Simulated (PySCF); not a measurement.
# methyl isopropyl ketone (C₅H₁₀O): electronic excitations at several levels of theory

How much do the electronic excitations of methyl isopropyl ketone (C₅H₁₀O) (`CC(=O)C(C)C`) depend on the level of theory, and what does each level cost?

The runs use PySCF 2.14.0, with density-fitted response routines of our own; the level of theory stands in each step. All values are computed, except where a source is named. Atoms are numbered from 0 throughout.

**Experimental background.**

From Muller, Mokrushina, Arlt, J. Chem. Eng. Data 57 (2012) 1231, supporting information: dipole moment (phase not stated) 2.77 D.

How close the calculation comes is told below.

### Step 1. The starting structure

16 atoms, charge 0, multiplicity 1; geometry from: MMFF94s.

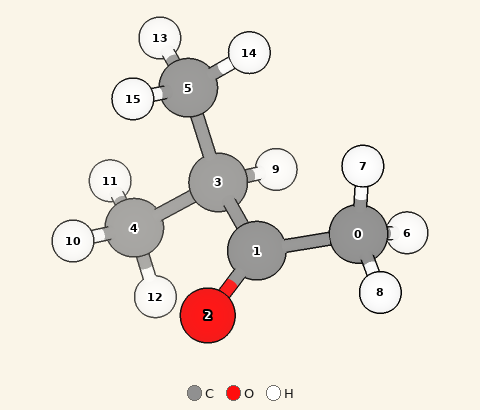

The starting geometry (carbon grey, oxygen red, hydrogen white), atoms numbered.

### Step 2. Geometry optimisation at PBE0-D3(BJ)/def2-SVP

The job: settings as JSON, then the geometry in Å.

```
{"job": {"xc": "PBE0", "basis": "def2-SVP", "d3": "d3bj", "grid": 1, "kind": "geom"}, "charge": 0, "multiplicity": 1}
C      2.136629     0.299574    -0.099992
C      0.909919    -0.469462     0.322230
O      0.985546    -1.356509     1.172568
C     -0.411984    -0.069511    -0.326766
C     -1.426193    -1.207820    -0.248861
C     -0.957381     1.189044     0.337464
H      2.232546     0.271682    -1.188246
H      2.066519     1.332647     0.247068
H      3.026623    -0.161754     0.337463
H     -0.214132     0.131605    -1.386442
H     -1.687326    -1.443001     0.788940
H     -2.347696    -0.944238    -0.778414
H     -1.023427    -2.119381    -0.703697
H     -1.910466     1.486719    -0.111982
H     -0.260853     2.026774     0.228586
H     -1.118323     1.033631     1.410081
```

Standard output:

```text
step   0  E = -271.27023980  max force = 0.026229
step   1  E = -271.27204053  max force = 0.007280
step   2  E = -271.27223843  max force = 0.002215
step   3  E = -271.27223482  max force = 0.002855
step   4  E = -271.27228669  max force = 0.000944
step   5  E = -271.27229337  max force = 0.000147
optimisation converged
```

Run time: 64 s. Hardware: 1 thread, shared host.

Step by step:

```tsv
step	energy from step 0 (eV)	largest force component (eV/Å)
0	0.0000	1.3487
1	-0.0490	0.3744
2	-0.0544	0.1139
3	-0.0543	0.1468
4	-0.0557	0.0485
5	-0.0559	0.0076
```

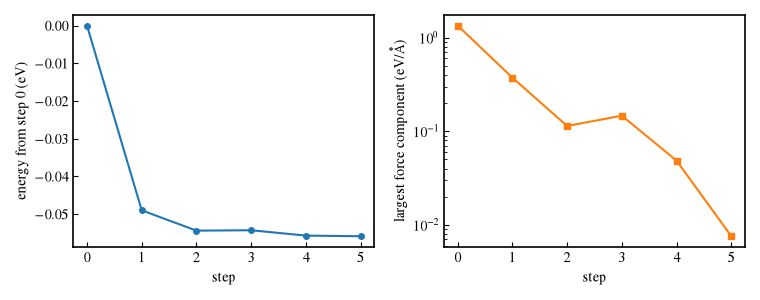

Energy and force, step by step.

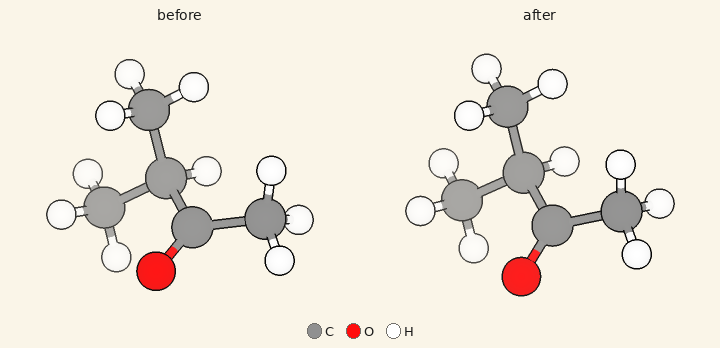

Before and after, at one scale.

Close pairs (by a distance rule), those that changed most:

```tsv
bond	before (Å)	after (Å)	change (Å)
C1–O2	1.231	1.208	-0.023
C3–H9	1.097	1.106	+0.010
C0–H7	1.092	1.101	+0.009
C0–H6	1.093	1.101	+0.009
C3–C5	1.524	1.532	+0.008
C3–C4	1.527	1.519	-0.007
C5–H15	1.096	1.102	+0.006
C5–H13	1.095	1.100	+0.005
```

The final coordinates are the input of the step that follows.

```tsv
at the end point	value
point group (found at 0.08 Å tolerance)	C1
rotational constants (GHz, main isotopes)	4.727, 3.007, 2.140
dipole moment (D)	2.74
```

### Step 3. Excited states and response: wB97X-D/def2-SVPD

The job: settings as JSON, then the geometry in Å.

```
{"job": {"kind": "uv", "xc": "wB97X-D", "basis": "def2-SVPD", "ip": true}, "charge": 0, "multiplicity": 1}
C      2.115432     0.330028    -0.048647
C      0.917667    -0.555776     0.200166
O      1.022912    -1.595741     0.805604
C     -0.426805    -0.082418    -0.344829
C     -1.463426    -1.191420    -0.279022
C     -0.891890     1.173264     0.399734
H      2.242004     0.514578    -1.127052
H      1.981721     1.311920     0.430547
H      3.014270    -0.151740     0.355191
H     -0.255717     0.200421    -1.400559
H     -1.660485    -1.474641     0.765468
H     -2.409887    -0.866506    -0.736646
H     -1.116113    -2.095661    -0.798474
H     -1.863551     1.509786     0.007903
H     -0.186559     2.010940     0.296990
H     -1.019573     0.962970     1.473627
```

Method: TDDFT wB97X-D/def2-SVPD, vertical, gas phase, core orbitals frozen in the response.

Standard output:

```text
coarse grid: 12720 points
cycle   1  E = -271.3236260811  dE =  6.966e-01  |g| = 8.026e-01  |ddm| = 5.224e+00
cycle   2  E = -271.1591325608  dE =  1.645e-01  |g| = 1.282e+00  |ddm| = 2.294e+00
cycle   3  E = -271.4612726283  dE = -3.021e-01  |g| = 6.209e-02  |ddm| = 1.531e+00
cycle   4  E = -271.4621599477  dE = -8.873e-04  |g| = 3.367e-02  |ddm| = 1.649e-01
cycle   5  E = -271.4624429264  dE = -2.830e-04  |g| = 6.169e-03  |ddm| = 7.234e-02
cycle   6  E = -271.4624552518  dE = -1.233e-05  |g| = 2.190e-03  |ddm| = 2.176e-02
cycle   7  E = -271.4624568166  dE = -1.565e-06  |g| = 7.379e-04  |ddm| = 7.431e-03
final grid: 120968 points
cycle   8  E = -271.5107767354  dE = -8.723e-05  |g| = 3.803e-03  |ddm| = 1.512e-01
cycle   9  E = -271.5107788290  dE = -2.094e-06  |g| = 3.205e-03  |ddm| = 1.871e-02
cycle  10  E = -271.5107807627  dE = -1.934e-06  |g| = 9.270e-04  |ddm| = 4.553e-03
cycle  11  E = -271.5107809045  dE = -1.418e-07  |g| = 4.081e-04  |ddm| = 1.955e-03
cycle  12  E = -271.5107809462  dE = -4.175e-08  |g| = 4.763e-05  |ddm| = 7.270e-04
cycle  13  E = -271.5107809473  dE = -1.086e-09  |g| = 2.001e-05  |ddm| = 1.758e-04
cycle  14  E = -271.5107809476  dE = -2.220e-10  |g| = 6.258e-06  |ddm| = 7.078e-05
converged SCF energy = -271.5107809476

Static polarisability (au): isotropic 64.347, principal 55.675 67.461 69.906

Singlet excitations
state   eV       nm        f      main configurations
  1   4.4597    278.0   0.00007   H->L 0.95
  2   7.2412    171.2   0.01648   H->L+1 0.85
  3   8.1745    151.7   0.01143   H-1->L 0.53, H-2->L 0.38
  4   8.2656    150.0   0.00850   H->L+2 0.41, H->L+4 0.19, H-2->L 0.14
  5   8.3290    148.9   0.00879   H-3->L 0.51, H->L+2 0.18, H-4->L 0.16
  6   8.3842    147.9   0.01202   H->L+3 0.62, H->L+4 0.18
  7   8.4711    146.4   0.09146   H->L+4 0.30, H->L+3 0.19, H-1->L 0.19
  8   8.5591    144.9   0.00760   H->L+2 0.26, H->L+4 0.19, H-1->L 0.18
  9   9.1794    135.1   0.02328   H->L+6 0.32, H->L+5 0.25, H-4->L 0.20
 10   9.2847    133.5   0.12947   H-4->L 0.44, H->L+6 0.12, H-3->L 0.09

Triplet excitations (Tamm-Dancoff, eV): 3.9249 6.1648 7.1621 7.7678
Vertical ionisation energy (delta-SCF) = 9.4055 eV
```

Run time: 1.9 min. Hardware: 1 thread, shared host.

Frontier orbitals and where they lie:

```tsv
orbital	eV	atoms
HOMO−3	-12.08	C4 24 %, O2 16 %, H11 13 %
HOMO−2	-11.68	C4 22 %, C3 19 %, C5 19 %
HOMO−1	-11.53	C3 24 %, C4 16 %, H9 14 %
HOMO	-9.09	O2 58 %, C1 12 %, C3 11 %
LUMO	1.40	C1 36 %, O2 32 %, C0 7 %
LUMO+1	2.22	C0 17 %, C5 13 %, C1 9 %
LUMO+2	2.94	C0 16 %, C4 14 %, H6 11 %
```

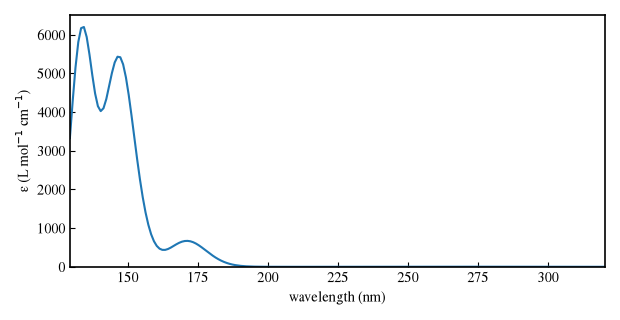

Absorption spectrum: each of the 10 states is a Gaussian band of 0.4 eV half-width at 1/e. Beyond the last state computed it falls off for lack of states.

Further results of this job:

```tsv
property	computed	measured
dipole moment (D)	3.03	2.77
polarisability (Å³)	9.54	–
HOMO–LUMO gap (eV)	10.50	–
−ε(HOMO) (eV)	9.09	–
```

Measured: unstated (gas or solution; conformer average); Muller, Mokrushina, Arlt, J. Chem. Eng. Data 57 (2012) 1231, supporting information.

### Step 4. Ultraviolet spectrum: LC-wPBE/def2-SVPD

Settings changed since step 3:

```diff
@@ -1,2 +1,2 @@
-{"job": {"kind": "uv", "xc": "wB97X-D", "basis": "def2-SVPD", "ip": true}, "charge": 0, "multiplicity": 1}
+{"job": {"kind": "uv", "xc": "LC-wPBE", "basis": "def2-SVPD", "ip": true}, "charge": 0, "multiplicity": 1}
 C      2.115432     0.330028    -0.048647
```

Method: TDDFT LC-wPBE/def2-SVPD, vertical, gas phase, core orbitals frozen in the response.

Standard output:

```text
coarse grid: 12720 points
cycle   1  E = -271.2364714244  dE =  8.155e-01  |g| = 8.172e-01  |ddm| = 5.182e+00
cycle   2  E = -271.1258019604  dE =  1.107e-01  |g| = 1.198e+00  |ddm| = 2.104e+00
cycle   3  E = -271.3820200789  dE = -2.562e-01  |g| = 4.652e-02  |ddm| = 1.389e+00
cycle   4  E = -271.3827874880  dE = -7.674e-04  |g| = 2.361e-02  |ddm| = 1.583e-01
cycle   5  E = -271.3829550549  dE = -1.676e-04  |g| = 6.567e-03  |ddm| = 6.456e-02
cycle   6  E = -271.3829724862  dE = -1.743e-05  |g| = 1.885e-03  |ddm| = 2.298e-02
cycle   7  E = -271.3829743543  dE = -1.868e-06  |g| = 6.707e-04  |ddm| = 8.420e-03
final grid: 120968 points
cycle   8  E = -271.4381032435  dE = -2.943e-05  |g| = 4.232e-03  |ddm| = 8.285e-02
cycle   9  E = -271.4381043458  dE = -1.102e-06  |g| = 4.063e-03  |ddm| = 1.626e-02
cycle  10  E = -271.4381076140  dE = -3.268e-06  |g| = 8.173e-04  |ddm| = 5.066e-03
cycle  11  E = -271.4381077372  dE = -1.231e-07  |g| = 2.036e-04  |ddm| = 1.298e-03
cycle  12  E = -271.4381077489  dE = -1.172e-08  |g| = 3.210e-05  |ddm| = 7.727e-04
cycle  13  E = -271.4381077495  dE = -6.542e-10  |g| = 1.560e-05  |ddm| = 1.147e-04
converged SCF energy = -271.4381077495

Static polarisability (au): isotropic 62.749, principal 54.435 65.913 67.900

Singlet excitations
state   eV       nm        f      main configurations
  1   4.4461    278.9   0.00005   H->L 0.81, H->L+1 0.12
  2   7.6901    161.2   0.01971   H->L+1 0.66, H->L 0.08
  3   8.6507    143.3   0.00574   H-3->L 0.31, H-1->L 0.23, H-2->L 0.10
  4   8.7120    142.3   0.00723   H-3->L 0.31, H-2->L 0.26, H-1->L 0.18
  5   8.7839    141.1   0.01348   H->L+2 0.39, H->L+4 0.30
  6   8.8859    139.5   0.06657   H->L+3 0.32, H->L+4 0.21, H-2->L 0.11
  7   8.9740    138.2   0.08945   H->L+3 0.35, H->L+4 0.13, H-1->L 0.09
  8   9.1585    135.4   0.02084   H->L+2 0.31, H-1->L 0.26, H-2->L 0.14
  9   9.5990    129.2   0.09843   H-4->L 0.51
 10   9.6910    127.9   0.02957   H->L+6 0.37, H->L+8 0.13, H->L+5 0.10

Triplet excitations (Tamm-Dancoff, eV): 3.8337 6.0777 7.5368 7.9465
Vertical ionisation energy (delta-SCF) = 9.5622 eV
```

Wall time 2.2 min (1 thread, shared host).

In short: HOMO -9.93 eV, LUMO 1.94 eV; lowest singlet 4.45 eV.

### Step 5. TDDFT and polarisability: PBE0/6-31G*

Settings changed since step 4:

```diff
@@ -1,2 +1,2 @@
-{"job": {"kind": "uv", "xc": "LC-wPBE", "basis": "def2-SVPD", "ip": true}, "charge": 0, "multiplicity": 1}
+{"job": {"kind": "uv", "xc": "PBE0", "basis": "6-31G*"}, "charge": 0, "multiplicity": 1}
 C      2.115432     0.330028    -0.048647
```

Level: TDDFT PBE0/6-31G*, vertical, gas phase, core orbitals frozen in the response.

Standard output:

```text
coarse grid: 12720 points
cycle   1  E = -271.3635361999  dE =  5.496e-01  |g| = 8.085e-01  |ddm| = 3.439e+00
cycle   2  E = -271.0124287336  dE =  3.511e-01  |g| = 1.558e+00  |ddm| = 2.434e+00
cycle   3  E = -271.4974923115  dE = -4.851e-01  |g| = 1.866e-01  |ddm| = 1.845e+00
cycle   4  E = -271.5057409173  dE = -8.249e-03  |g| = 4.878e-02  |ddm| = 2.082e-01
cycle   5  E = -271.5062831770  dE = -5.423e-04  |g| = 9.812e-03  |ddm| = 5.003e-02
cycle   6  E = -271.5063040285  dE = -2.085e-05  |g| = 3.286e-03  |ddm| = 1.087e-02
cycle   7  E = -271.5063063862  dE = -2.358e-06  |g| = 7.850e-04  |ddm| = 4.337e-03
final grid: 120968 points
cycle   8  E = -271.4526495964  dE = -1.496e-05  |g| = 1.177e-02  |ddm| = 2.368e-02
cycle   9  E = -271.4525891470  dE =  6.045e-05  |g| = 2.101e-02  |ddm| = 2.675e-02
cycle  10  E = -271.4526796448  dE = -9.050e-05  |g| = 2.743e-03  |ddm| = 1.824e-02
cycle  11  E = -271.4526812781  dE = -1.633e-06  |g| = 1.342e-04  |ddm| = 2.315e-03
cycle  12  E = -271.4526812819  dE = -3.733e-09  |g| = 6.855e-05  |ddm| = 2.319e-04
cycle  13  E = -271.4526812830  dE = -1.187e-09  |g| = 1.618e-05  |ddm| = 8.861e-05
cycle  14  E = -271.4526812831  dE = -7.992e-11  |g| = 3.479e-06  |ddm| = 2.206e-05
converged SCF energy = -271.4526812831

Static polarisability (au): isotropic 54.322, principal 46.503 57.478 58.985

Singlet excitations
state   eV       nm        f      main configurations
  1   4.4310    279.8   0.00010   H->L 0.99
  2   8.0206    154.6   0.00372   H-2->L 0.50, H-1->L 0.26, H->L+1 0.21
  3   8.0340    154.3   0.00566   H->L+1 0.78, H-2->L 0.15
  4   8.1907    151.4   0.00273   H-3->L 0.47, H-4->L 0.36, H-1->L 0.09
  5   8.2987    149.4   0.04501   H-1->L 0.46, H-3->L 0.27, H-2->L 0.22
  6   9.1308    135.8   0.06731   H-4->L 0.34, H->L+2 0.31, H-3->L 0.13
  7   9.3176    133.1   0.01218   H->L+3 0.47, H->L+2 0.25, H-5->L 0.11
  8   9.3407    132.7   0.00191   H-5->L 0.31, H-6->L 0.20, H->L+3 0.18
  9   9.4908    130.6   0.04459   H->L+2 0.29, H->L+3 0.17, H-4->L 0.16
 10   9.5701    129.6   0.00034   H-6->L 0.47, H-5->L 0.47

Triplet excitations (Tamm-Dancoff, eV): 3.7891 5.9642 7.5575 7.8574
```

Wall time 23 s (1 thread, shared host).

This run: HOMO -6.82 eV, LUMO -0.01 eV; lowest singlet 4.43 eV.

(Part 1 of 2 ends here.)
